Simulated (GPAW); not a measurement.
**A GW run on KF (Carobbiite) in GPAW, with inputs changed**

What do changed inputs do to GW on KF (Carobbiite)?

Calculated with GPAW 26.7.0; PBE and many-body steps on it, plane waves.

**1. Starting point**

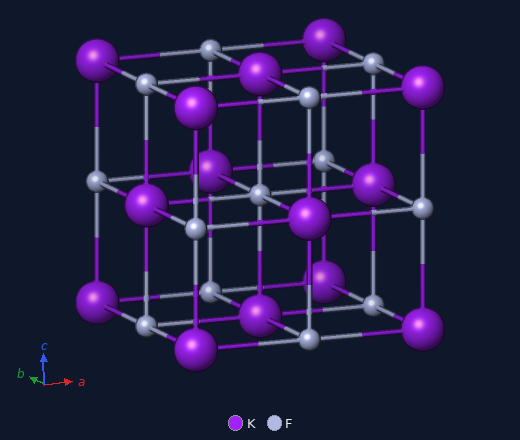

The cell as given, slightly off an axis (potassium purple, fluorine light blue). This picture shows the conventional cell, with its axes. Some periodic images of atoms are drawn too.

Coordinates:

```cif
data_structure
_symmetry_space_group_name_H-M 'P 1'
_symmetry_Int_Tables_number 1
_cell_length_a 3.7786
_cell_length_b 3.7786
_cell_length_c 3.7786
_cell_angle_alpha 60.000
_cell_angle_beta 60.000
_cell_angle_gamma 60.000
_cell_volume 38.15
loop_
_atom_site_label
_atom_site_type_symbol
_atom_site_fract_x
_atom_site_fract_y
_atom_site_fract_z
_atom_site_occupancy
K1 K 0.00000 0.00000 0.00000 1
F2 F 0.50000 0.50000 0.50000 1
```

The cell and positions come from the Crystallography Open Database and are kept as given unless a step says otherwise.

**2. Base**

This step: GPAW 26.7.0; G0W0 on PBE, plane waves, PAW.

Now the one-shot GW correction: screening in the RPA, then the self-energy of the levels asked for.

Contents of run.py:

```python
import json
import numpy as np
from gpaw.mpi import world
from gpaw.response.g0w0 import G0W0

gw = G0W0('full.gpw',
    filename='gw',
    kpts=[0],
    bands=(6, 10),
    ecut=100,
    nbands=86,
    integrate_gamma='WS',
    ppa=True)
gw.calculate()
res = {mode: {k: v for k, v in r.items() if k != 'sigma_eskwn'}
       for mode, r in gw.all_results.items()}

if world.rank == 0:
    with open('result.json', 'w') as f:
        json.dump(res, f, default=lambda x: x.tolist())
```

On the command line:

```sh
mpirun -n 4 gpaw python run.py
```

Numbers of over 12 decimals in the logs are rounded to 6 here.

Log:

```text
Using integrator: PointIntegrator
FrequencyGridDescriptor(from 0.000+0.000j to 0.000+27.211j eV, 2 points)
Nonperiodic BCs:  [False False False]
Using integrator: PointIntegrator
FrequencyGridDescriptor(from 0.000+0.000j to 0.000+27.211j eV, 2 points)
Nonperiodic BCs:  [False False False]
  ___  _ _ _
 |   || | | |
 | | || | | |
 |__ ||_____|
 |___|

BZ k-points: Symmetries present (total): 48

  [... matrices ...]
216 k-points: 6 x 6 x 6 Monkhorst-Pack grid + [1/12,1/12,1/12]
16 k-points in the irreducible part of the Brillouin zone
       k-points in crystal coordinates                weights
   0:     0.00000000    0.00000000    0.00000000          1/216
   1:     0.16666667    0.16666667    0.00000000          6/216
   2:     0.16666667    0.16666667    0.16666667          8/216
   3:     0.33333333    0.16666667    0.16666667         12/216
   4:     0.33333333    0.33333333   -0.33333333         12/216
   5:     0.33333333    0.33333333    0.00000000          6/216
   6:     0.33333333    0.33333333    0.16666667         24/216
   7:     0.33333333    0.33333333    0.33333333          8/216
   8:     0.50000000    0.33333333   -0.33333333         24/216
   9:     0.50000000    0.33333333   -0.16666667         12/216
          ...
  15:     0.50000000    0.50000000    0.50000000          4/216

Distributing spins, k-points and bands (1 x 1 x 4) over 4 processes
Number of blocks: 1

Quasi particle states:
k-points (IBZ indices): [0]
Band range: (6, 10)
  [... matrices ...]
Computational parameters:
Plane wave cut-off: 100 eV
Number of bands: 86
Coulomb cutoff: None
Broadening: 0.1 eV

fxc modes: GW
Kernel: RPA
Using Godby-Needs plasmon-pole approximation:
  Fitting energy: i*E0, E0 = 1.000 Hartree
Summing all q:

Calculating screened Coulomb potential
No Coulomb truncation
FrequencyGridDescriptor(from 0.000+0.000j to 0.000+27.211j eV, 2 points)
Removing empty qpoint cache files...

Calculating chi0 body with:
    Ground state adapter containing:
    Number of spins: 1
    Number of kpoints: 216
    Number of irreducible kpoints: 16
    Number of completely occupied states: 8
    Number of partially occupied states: 8
    Occupied states memory: 1.6875 M / cpu

    Linear response parametrization:
    q_c: [1.3877787807814457e-17, 1.3877787807814457e-17, 1.3877787807814457e-17]
    Number of frequency points: 2
    Planewave cutoff: 100.0
    Number of bands: 86
    Number of planewaves: 65
    Broadening (eta): 1e-06
    comm.size: 4
    kncomm.size: 4
    blockcomm.size: 1

    Memory estimate of potentially large arrays:
        chi0_wGG: 0.128937 M / cpu
Integrating chi0 body.

Symmetries of q_c:
    Direct symmetries (Uq -> q): 48
    Indirect symmetries (TUq -> q): 0
In total 48 allowed symmetries.

  [... matrices ...]
16 groups of equivalent kpoints. 92.592593% reduction.

Integral kind: response function
Integrating chi0 head and wings.

Symmetries of q_c:
    Direct symmetries (Uq -> q): 48
    Indirect symmetries (TUq -> q): 0
In total 48 allowed symmetries.

  [... matrices ...]
16 groups of equivalent kpoints. 92.592593% reduction.

Integral kind: response function wings

Calculating chi0 body with:
    Ground state adapter containing:
    Number of spins: 1
    Number of kpoints: 216
    Number of irreducible kpoints: 16
    Number of completely occupied states: 8
    Number of partially occupied states: 8
[... the further q-points ...]

Results:
f:      Occupation numbers
eps:     KS-eigenvalues [eV]
vxc:     KS vxc [eV]
exx:     Exact exchange [eV]
sigma:   Self-energies [eV]
dsigma:  Self-energy derivatives
Z:       Renormalization factors
qp:      QP-energies [eV]

k-point 0 (0): (0.000, 0.000, 0.000)                GW
band       f     eps     vxc     exx   sigma  dsigma       Z      qp
                                                                   GW
   6   1.000  -0.351 -23.011 -30.632   4.782  -0.234   0.811  -2.653
   7   1.000  -0.351 -23.011 -30.632   4.782  -0.234   0.811  -2.653
   8   0.000   5.830  -8.812  -4.829  -2.816  -0.110   0.901   6.881
   9   0.000  10.304 -11.318  -5.387  -2.991  -0.117   0.895  12.936
```

Elapsed: 2 min, on 4 MPI ranks of Intel Xeon Platinum 8488C (Sapphire Rapids), shared host; peak memory 1.4 GiB; 7.8 min of CPU time.

Numbers from this step:

* G0W0 gap on the points computed: 9.534 eV
* least direct G0W0 gap on the computed points: 9.534 eV
* Z at the valence top: 0.8107
* Z at the conduction bottom: 0.9011
* starting gap on the mesh: 6.182 eV
* k of the valence top: 0, 0, 0
* k of the conduction bottom: 0, 0, 0

The gap on the mesh goes from 6.18 eV to 9.53 eV, a correction of +3.35 eV.

**3. Fit frequency of the plasmon pole**

Edit run.py of step 2 so:

```diff
@@ -12,3 +12,4 @@
     integrate_gamma='WS',
-    ppa=True)
+    ppa=True,
+    E0=50.0)
 gw.calculate()
```

On the command line:

```sh
mpirun -n 4 gpaw python run.py
```

Log:

```text
Using integrator: PointIntegrator
FrequencyGridDescriptor(from 0.000+0.000j to 0.000+50.000j eV, 2 points)
Nonperiodic BCs:  [False False False]
Using integrator: PointIntegrator
FrequencyGridDescriptor(from 0.000+0.000j to 0.000+50.000j eV, 2 points)
Nonperiodic BCs:  [False False False]
  ___  _ _ _
 |   || | | |
 | | || | | |
 |__ ||_____|
 |___|

BZ k-points: Symmetries present (total): 48

  [... matrices ...]
216 k-points: 6 x 6 x 6 Monkhorst-Pack grid + [1/12,1/12,1/12]
16 k-points in the irreducible part of the Brillouin zone
       k-points in crystal coordinates                weights
   0:     0.00000000    0.00000000    0.00000000          1/216
   1:     0.16666667    0.16666667    0.00000000          6/216
   2:     0.16666667    0.16666667    0.16666667          8/216
[...]
9:     0.50000000    0.33333333   -0.16666667         12/216
          ...
  15:     0.50000000    0.50000000    0.50000000          4/216

Distributing spins, k-points and bands (1 x 1 x 4) over 4 processes
Number of blocks: 1

Quasi particle states:
k-points (IBZ indices): [0]
Band range: (6, 10)
  [... matrices ...]
Computational parameters:
Plane wave cut-off: 100 eV
Number of bands: 86
Coulomb cutoff: None
Broadening: 0.1 eV

fxc modes: GW
Kernel: RPA
Using Godby-Needs plasmon-pole approximation:
  Fitting energy: i*E0, E0 = 1.837 Hartree
Summing all q:

Calculating screened Coulomb potential
No Coulomb truncation
FrequencyGridDescriptor(from 0.000+0.000j to 0.000+50.000j eV, 2 points)
Removing empty qpoint cache files...

Calculating chi0 body with:
    Ground state adapter containing:
    Number of spins: 1
    Number of kpoints: 216
    Number of irreducible kpoints: 16
    Number of completely occupied states: 8
    Number of partially occupied states: 8
    Occupied states memory: 1.6875 M / cpu

    Linear response parametrization:
    q_c: [1.3877787807814457e-17, 1.3877787807814457e-17, 1.3877787807814457e-17]
    Number of frequency points: 2
    Planewave cutoff: 100.0
    Number of bands: 86
    Number of planewaves: 65
    Broadening (eta): 1e-06
    comm.size: 4
    kncomm.size: 4
    blockcomm.size: 1

    Memory estimate of potentially large arrays:
        chi0_wGG: 0.128937 M / cpu
Integrating chi0 body.

Symmetries of q_c:
    Direct symmetries (Uq -> q): 48
    Indirect symmetries (TUq -> q): 0
In total 48 allowed symmetries.

  [... matrices ...]
16 groups of equivalent kpoints. 92.592593% reduction.

Integral kind: response function
Integrating chi0 head and wings.

Symmetries of q_c:
    Direct symmetries (Uq -> q): 48
    Indirect symmetries (TUq -> q): 0
In total 48 allowed symmetries.

  [... matrices ...]
16 groups of equivalent kpoints. 92.592593% reduction.

Integral kind: response function wings

Calculating chi0 body with:
    Ground state adapter containing:
    Number of spins: 1
    Number of kpoints: 216
    Number of irreducible kpoints: 16
    Number of completely occupied states: 8
    Number of partially occupied states: 8
[... the further q-points ...]

Results:
f:      Occupation numbers
eps:     KS-eigenvalues [eV]
vxc:     KS vxc [eV]
exx:     Exact exchange [eV]
sigma:   Self-energies [eV]
dsigma:  Self-energy derivatives
Z:       Renormalization factors
qp:      QP-energies [eV]

k-point 0 (0): (0.000, 0.000, 0.000)                GW
band       f     eps     vxc     exx   sigma  dsigma       Z      qp
                                                                   GW
   6   1.000  -0.351 -23.011 -30.632   4.771  -0.232   0.812  -2.665
   7   1.000  -0.351 -23.011 -30.632   4.771  -0.232   0.812  -2.665
   8   0.000   5.830  -8.812  -4.829  -2.852  -0.102   0.908   6.857
   9   0.000  10.304 -11.318  -5.387  -3.043  -0.107   0.903  12.913
```

Run time: 2.5 min. Hardware: 4 MPI ranks; peak memory 1.4 GiB; 9.6 min of CPU time.

This step gave:

```
G0W0 gap on the points computed              : 9.522 eV
least direct G0W0 gap on the computed points : 9.522 eV
Z at the valence top                         : 0.8117
Z at the conduction bottom                   : 0.9077
starting gap on the mesh                     : 6.182 eV
k of the valence top                         : 0, 0, 0
k of the conduction bottom                   : 0, 0, 0
```

Against G0W0 in GPAW (6×6×6 mesh, 86 bands, screening to 100 eV, Godby-Needs plasmon pole), the gap moves by −0.012 eV.

**4. Treatment of q = 0**

Edit run.py of step 3 so:

```diff
@@ -11,5 +11,4 @@
     nbands=86,
-    integrate_gamma='WS',
-    ppa=True,
-    E0=50.0)
+    integrate_gamma='reciprocal',
+    ppa=True)
 gw.calculate()
```

On the command line:

```sh
mpirun -n 4 gpaw python run.py
```

Log:

```text
Using integrator: PointIntegrator
FrequencyGridDescriptor(from 0.000+0.000j to 0.000+27.211j eV, 2 points)
Nonperiodic BCs:  [False False False]
Using integrator: PointIntegrator
FrequencyGridDescriptor(from 0.000+0.000j to 0.000+27.211j eV, 2 points)
Nonperiodic BCs:  [False False False]
  ___  _ _ _
 |   || | | |
 | | || | | |
 |__ ||_____|
 |___|

BZ k-points: Symmetries present (total): 48

  [... matrices ...]
216 k-points: 6 x 6 x 6 Monkhorst-Pack grid + [1/12,1/12,1/12]
16 k-points in the irreducible part of the Brillouin zone
[...]
Results:
f:      Occupation numbers
eps:     KS-eigenvalues [eV]
vxc:     KS vxc [eV]
exx:     Exact exchange [eV]
sigma:   Self-energies [eV]
dsigma:  Self-energy derivatives
Z:       Renormalization factors
qp:      QP-energies [eV]

k-point 0 (0): (0.000, 0.000, 0.000)                GW
band       f     eps     vxc     exx   sigma  dsigma       Z      qp
                                                                   GW
   6   1.000  -0.351 -23.011 -30.632   4.665  -0.229   0.814  -2.758
   7   1.000  -0.351 -23.011 -30.632   4.665  -0.229   0.814  -2.758
   8   0.000   5.830  -8.812  -4.829  -2.704  -0.105   0.905   6.987
   9   0.000  10.304 -11.318  -5.387  -2.874  -0.113   0.899  13.052
```

It took 2.6 min on 4 MPI ranks; peak memory 1.4 GiB.

Numbers from this step:

```
G0W0 gap on the points computed              : 9.745 eV
least direct G0W0 gap on the computed points : 9.745 eV
starting gap on the mesh                     : 6.182 eV
k of the valence top                         : 0, 0, 0
k of the conduction bottom                   : 0, 0, 0
```

Against G0W0 in GPAW (6×6×6 mesh, 86 bands, screening to 100 eV, Godby-Needs plasmon pole), the gap moves by +0.211 eV.

**5. Low response cutoff**

Edit run.py of step 4 so:

```diff
@@ -9,5 +9,5 @@
     bands=(6, 10),
-    ecut=100,
+    ecut=20,
     nbands=86,
-    integrate_gamma='reciprocal',
+    integrate_gamma='WS',
     ppa=True)
```

On the command line:

```sh
mpirun -n 4 gpaw python run.py
```

Log:

```text
Using integrator: PointIntegrator
FrequencyGridDescriptor(from 0.000+0.000j to 0.000+27.211j eV, 2 points)
Nonperiodic BCs:  [False False False]
Using integrator: PointIntegrator
FrequencyGridDescriptor(from 0.000+0.000j to 0.000+27.211j eV, 2 points)
Nonperiodic BCs:  [False False False]
  ___  _ _ _
 |   || | | |
 | | || | | |
 |__ ||_____|
 |___|

BZ k-points: Symmetries present (total): 48

  [... matrices ...]
216 k-points: 6 x 6 x 6 Monkhorst-Pack grid + [1/12,1/12,1/12]
16 k-points in the irreducible part of the Brillouin zone
       k-points in crystal coordinates                weights
   0:     0.00000000    0.00000000    0.00000000          1/216
   1:     0.16666667    0.16666667    0.00000000          6/216
   2:     0.16666667    0.16666667    0.16666667          8/216
[...]
9:     0.50000000    0.33333333   -0.16666667         12/216
          ...
  15:     0.50000000    0.50000000    0.50000000          4/216

Distributing spins, k-points and bands (1 x 1 x 4) over 4 processes
Number of blocks: 1

Quasi particle states:
k-points (IBZ indices): [0]
Band range: (6, 10)
  [... matrices ...]
Computational parameters:
Plane wave cut-off: 20 eV
Number of bands: 86
Coulomb cutoff: None
Broadening: 0.1 eV

fxc modes: GW
Kernel: RPA
Using Godby-Needs plasmon-pole approximation:
  Fitting energy: i*E0, E0 = 1.000 Hartree
Summing all q:

Calculating screened Coulomb potential
No Coulomb truncation
FrequencyGridDescriptor(from 0.000+0.000j to 0.000+27.211j eV, 2 points)
Removing empty qpoint cache files...

Calculating chi0 body with:
    Ground state adapter containing:
    Number of spins: 1
    Number of kpoints: 216
    Number of irreducible kpoints: 16
    Number of completely occupied states: 8
    Number of partially occupied states: 8
    Occupied states memory: 1.6875 M / cpu

    Linear response parametrization:
    q_c: [1.3877787807814457e-17, 1.3877787807814457e-17, 1.3877787807814457e-17]
    Number of frequency points: 2
    Planewave cutoff: 20.0
    Number of bands: 86
    Number of planewaves: 9
    Broadening (eta): 1e-06
    comm.size: 4
    kncomm.size: 4
    blockcomm.size: 1

    Memory estimate of potentially large arrays:
        chi0_wGG: 0.00247192 M / cpu
Integrating chi0 body.

Symmetries of q_c:
    Direct symmetries (Uq -> q): 48
    Indirect symmetries (TUq -> q): 0
In total 48 allowed symmetries.

  [... matrices ...]
16 groups of equivalent kpoints. 92.592593% reduction.

Integral kind: response function
Integrating chi0 head and wings.

Symmetries of q_c:
    Direct symmetries (Uq -> q): 48
    Indirect symmetries (TUq -> q): 0
In total 48 allowed symmetries.

  [... matrices ...]
16 groups of equivalent kpoints. 92.592593% reduction.

Integral kind: response function wings

Calculating chi0 body with:
    Ground state adapter containing:
    Number of spins: 1
    Number of kpoints: 216
    Number of irreducible kpoints: 16
    Number of completely occupied states: 8
    Number of partially occupied states: 8
[... the further q-points ...]

Results:
f:      Occupation numbers
eps:     KS-eigenvalues [eV]
vxc:     KS vxc [eV]
exx:     Exact exchange [eV]
sigma:   Self-energies [eV]
dsigma:  Self-energy derivatives
Z:       Renormalization factors
qp:      QP-energies [eV]

k-point 0 (0): (0.000, 0.000, 0.000)                GW
band       f     eps     vxc     exx   sigma  dsigma       Z      qp
                                                                   GW
   6   1.000  -0.351 -23.011 -30.632   3.341  -0.166   0.858  -4.024
   7   1.000  -0.351 -23.011 -30.632   3.341  -0.166   0.858  -4.024
   8   0.000   5.830  -8.812  -4.829  -3.085  -0.115   0.897   6.636
   9   0.000  10.304 -11.318  -5.387  -2.953  -0.116   0.896  12.973
```

Run time: 2.2 min. Hardware: 4 MPI ranks; peak memory 1.4 GiB; 8.5 min of CPU time.

Numbers from this step:

| Item | Value |
| --- | --- |
| G0W0 gap on the points computed | 10.66 eV |
| least direct G0W0 gap on the computed points | 10.66 eV |
| Z at the valence top | 0.8580 |
| Z at the conduction bottom | 0.8972 |
| starting gap on the mesh | 6.182 eV |
| k of the valence top | 0, 0, 0 |
| k of the conduction bottom | 0, 0, 0 |

**6. Fewer bands**

Edit run.py of step 5 so:

```diff
@@ -9,4 +9,4 @@
     bands=(6, 10),
-    ecut=20,
-    nbands=86,
+    ecut=100,
+    nbands=18,
     integrate_gamma='WS',
```

On the command line:

```sh
mpirun -n 4 gpaw python run.py
```

Log:

```text
Using integrator: PointIntegrator
FrequencyGridDescriptor(from 0.000+0.000j to 0.000+27.211j eV, 2 points)
Nonperiodic BCs:  [False False False]
Using integrator: PointIntegrator
FrequencyGridDescriptor(from 0.000+0.000j to 0.000+27.211j eV, 2 points)
Nonperiodic BCs:  [False False False]
  ___  _ _ _
 |   || | | |
 | | || | | |
 |__ ||_____|
 |___|

BZ k-points: Symmetries present (total): 48

  [... matrices ...]
216 k-points: 6 x 6 x 6 Monkhorst-Pack grid + [1/12,1/12,1/12]
16 k-points in the irreducible part of the Brillouin zone
       k-points in crystal coordinates                weights
   0:     0.00000000    0.00000000    0.00000000          1/216
   1:     0.16666667    0.16666667    0.00000000          6/216
   2:     0.16666667    0.16666667    0.16666667          8/216
[...]
9:     0.50000000    0.33333333   -0.16666667         12/216
          ...
  15:     0.50000000    0.50000000    0.50000000          4/216

Distributing spins, k-points and bands (1 x 1 x 4) over 4 processes
Number of blocks: 1

Quasi particle states:
k-points (IBZ indices): [0]
Band range: (6, 10)
  [... matrices ...]
Computational parameters:
Plane wave cut-off: 100 eV
Number of bands: 18
Coulomb cutoff: None
Broadening: 0.1 eV

fxc modes: GW
Kernel: RPA
Using Godby-Needs plasmon-pole approximation:
  Fitting energy: i*E0, E0 = 1.000 Hartree
Summing all q:

Calculating screened Coulomb potential
No Coulomb truncation
FrequencyGridDescriptor(from 0.000+0.000j to 0.000+27.211j eV, 2 points)
Removing empty qpoint cache files...

Calculating chi0 body with:
    Ground state adapter containing:
    Number of spins: 1
    Number of kpoints: 216
    Number of irreducible kpoints: 16
    Number of completely occupied states: 8
    Number of partially occupied states: 8
    Occupied states memory: 1.6875 M / cpu

    Linear response parametrization:
    q_c: [1.3877787807814457e-17, 1.3877787807814457e-17, 1.3877787807814457e-17]
    Number of frequency points: 2
    Planewave cutoff: 100.0
    Number of bands: 18
    Number of planewaves: 65
    Broadening (eta): 1e-06
    comm.size: 4
    kncomm.size: 4
    blockcomm.size: 1

    Memory estimate of potentially large arrays:
        chi0_wGG: 0.128937 M / cpu
Integrating chi0 body.

Symmetries of q_c:
    Direct symmetries (Uq -> q): 48
    Indirect symmetries (TUq -> q): 0
In total 48 allowed symmetries.

  [... matrices ...]
16 groups of equivalent kpoints. 92.592593% reduction.

Integral kind: response function
Integrating chi0 head and wings.

Symmetries of q_c:
    Direct symmetries (Uq -> q): 48
    Indirect symmetries (TUq -> q): 0
In total 48 allowed symmetries.

  [... matrices ...]
16 groups of equivalent kpoints. 92.592593% reduction.

Integral kind: response function wings

Calculating chi0 body with:
    Ground state adapter containing:
    Number of spins: 1
    Number of kpoints: 216
    Number of irreducible kpoints: 16
    Number of completely occupied states: 8
    Number of partially occupied states: 8
[... the further q-points ...]

Results:
f:      Occupation numbers
eps:     KS-eigenvalues [eV]
vxc:     KS vxc [eV]
exx:     Exact exchange [eV]
sigma:   Self-energies [eV]
dsigma:  Self-energy derivatives
Z:       Renormalization factors
qp:      QP-energies [eV]

k-point 0 (0): (0.000, 0.000, 0.000)                GW
band       f     eps     vxc     exx   sigma  dsigma       Z      qp
                                                                   GW
   6   1.000  -0.351 -23.011 -30.632   5.095  -0.254   0.797  -2.366
   7   1.000  -0.351 -23.011 -30.632   5.095  -0.254   0.797  -2.366
   8   0.000   5.830  -8.812  -4.829  -2.073  -0.101   0.908   7.564
   9   0.000  10.304 -11.318  -5.387  -1.859  -0.106   0.904  13.985
```

Run time: 41 s. Hardware: 4 MPI ranks; peak memory 1.4 GiB.

This step gave:

* G0W0 gap on the points computed: 9.930 eV
* least direct G0W0 gap on the computed points: 9.930 eV
* Z at the valence top: 0.7972
* Z at the conduction bottom: 0.9079
* starting gap on the mesh: 6.182 eV
* k of the valence top: 0, 0, 0
* k of the conduction bottom: 0, 0, 0

[end of part 1 of 2]

[Paths, hosts, dates, memory and timing lines, banners, echoed tables and standing remarks are left out of the program output.]

[Logs are printed without paths, hosts, clocks, repeated set-up lines and the standing remarks that a program may print on its own settings, such as how far it seeks lower states.]

[Runs of the session that timed out or met a known fault of the program may be left out.]

[Hosts, paths, dates, database ids (printed as entryN), source tags and the programs' standing remarks are cut or masked in the printed files.]
